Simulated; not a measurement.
# EuAgSn: a single-point run

Wanted: a converged single-point run for EuAgSn, and a check of what comes out. The structure is shown as the input types it.

Computed with an electronic-structure code (DFT PBEsol, scalar-relativistic, plane waves, PAW; settings changed, unless a step's input says otherwise).

2 further runs of the same task are left out: 2 set aside as unsound or not needed.

## Step 1: The starting structure

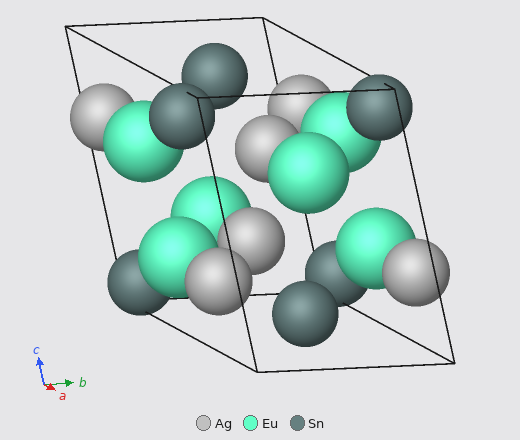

The starting structure, seen slightly off an axis (silver light grey, europium green, tin teal). The cell drawn here is the conventional one.

Structure file:

```
Ag Eu Sn
1.0
     5.54636   -2.37083    0.06371
     5.54636    2.37083    0.06371
    -5.10070    0.00000    5.59553
Ag Eu Sn
2 2 2
Direct
  0.83802 0.83802 0.28931
  0.16198 0.16198 0.71069
  0.45843 0.45843 0.70025
  0.54157 0.54157 0.29975
  0.16596 0.16596 0.10998
  0.83404 0.83404 0.89002
```

## Step 2: The calculation

input.yaml reads:

```yaml
crystal:
  lattice:
    - [5.5463631657, -2.3708300019, 0.0637105809]
    - [5.5463631657, 2.3708300019, 0.0637105809]
    - [-5.1006961248, 0.0, 5.5955335729]
  atoms:
    - { symbol: Ag, position: [0.8380171286, 0.8380171286, 0.2893131791] }
    - { symbol: Ag, position: [0.1619828714, 0.1619828714, 0.7106868209] }
    - { symbol: Eu, position: [0.4584342334, 0.4584342334, 0.7002496708], spin: 7.44 }
    - { symbol: Eu, position: [0.5415657666, 0.5415657666, 0.2997503292], spin: 7.44 }
    - { symbol: Sn, position: [0.1659641291, 0.1659641291, 0.1099845171] }
    - { symbol: Sn, position: [0.8340358709, 0.8340358709, 0.8900154829] }
basis:
  ecutwfc: 30
kpoints:
  mp_grid: { grid: [8, 8, 6] }
hamiltonian:
  xc: pbesol
scf:
  occupations: { method: gaussian, width: 0.05 }
  lower_state_search: "off"
  max_iter: 100
output:
  forces: true
  eigenvalues: true
  stress: true
magnetization:
  spin_polarized: true
```

Started as:

```bash
> dft run input.yaml --threads 8 --pin off --max-ram 14336MiB --backend cpu --events-out ev --progress --plain --runs-dir out
```

Log:

```text
Error: inconsistent input (basis.ecutwfc, kpoints): the smallest per-k basis, n_pw = 51 plane waves (k-point 0, counted from 0 among those solved), caps n_bands there and cannot host the net starting moment |Σ_I m_I| = 14.8800 μB: with N_el = 100 the majority spin channel must hold (N_el + |M|)/2 = 57.4400 electrons at no more than one per band — at least 58 bands (51 bands cap the reachable moment at 2·n_bands − N_el = 2.0000 μB); raise basis.ecutwfc until the smallest per-k basis, which caps the automatic band count, holds at least 58 plane waves or lower the seeds (crystal.atoms[].spin / magnetization.per_species / magnetization.initial_magnetization)
```

Run time: 0.13 s. Hardware: 8 threads of Arm Neoverse V2, shared host; peak memory 0.1 GiB.

## Step 3: Reading the log

Nothing was computed: the input was turned down at the start. The line that matters: «inconsistent input (basis.ecutwfc, kpoints): the smallest per-k basis, n_pw = 51 plane waves (k-point 0, counted from 0 among those solved) ...»

The suspect setting: basis.ecutwfc is 30. With so few plane waves the basis is incomplete by a wide margin. At this value the smallest basis holds 51 plane waves, fewer than the 58 bands to be solved.

Remedy: use the potentials' recommended cutoff.

## Step 4: Results

```
quantity               value
  ending             refused
   cause  cutoff far too low
```

The run has to be repeated with the fault mended.
